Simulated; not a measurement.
# Real and imaginary parts of ε for RbScS₂

RbScS₂ (space group R3̄m, No. 166), a = 3.830 Å and c = 22.656 Å. The run used PBE and spin–orbit coupling, for independent particles, on a mesh of 8 × 8 × 8 k-points, with Gaussian lines of 0.25 eV full width.

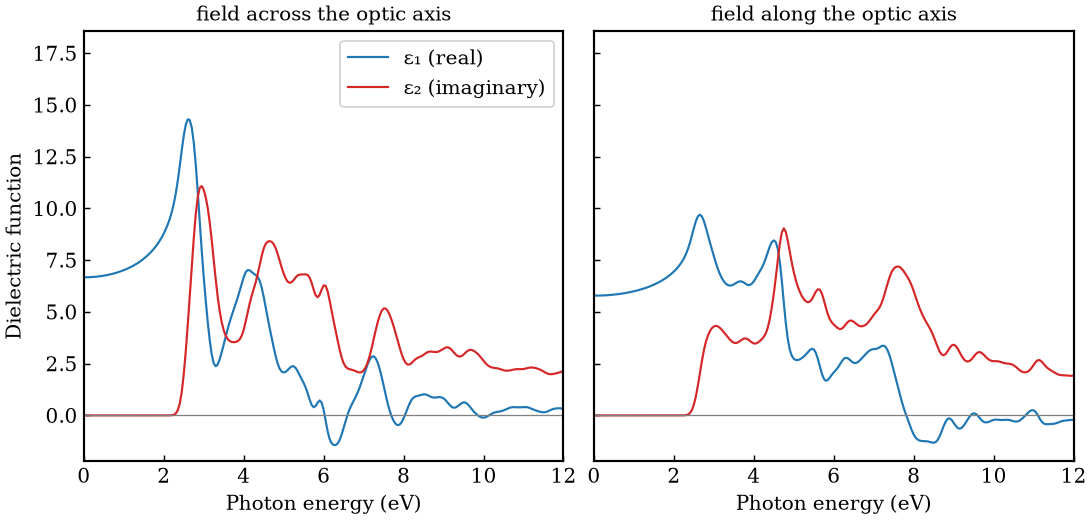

With the ions held still, the dielectric constant at zero frequency is 6.67 with the field across the optic axis; its root, 2.58, is the refractive index between the lattice vibrations and the gap. ε₂ is largest at 3.0 eV, where it reaches 11.1, with further clear peaks at 4.6, 7.5 and 9.1 eV. ε₁ first turns negative at 6.0 eV. With the field along the optic axis, ε₁ starts from 5.79 (an index of 2.41). ε₂ is largest at 4.8 eV, where it reaches 9.04, with further clear peaks at 3.1, 5.6 and 7.6 eV. ε₁ first turns negative at 7.8 eV. The smallest vertical gap on the mesh is 2.45 eV.

Weak waves in the curves can still stem from the k-mesh. Excitons are missing, so measured absorption is stronger near its onset. Local fields are left out too. The smallest gap of all, 1.74 eV on the mesh, is indirect; the weak absorption that sets in there needs phonons and is missing here. PBE as a rule gives too small gaps, so direct absorption probably starts at a higher energy in the real crystal.

Unless a measurement is named, the values are calculated.

The run (SCF and optical response, PBE, spin-orbit, RbScS2, 4 atoms, k-mesh 7×7×7, cutoff 420 eV, dense mesh 8×8×8) took 16 min on 4 threads of Arm Neoverse V1, shared host.
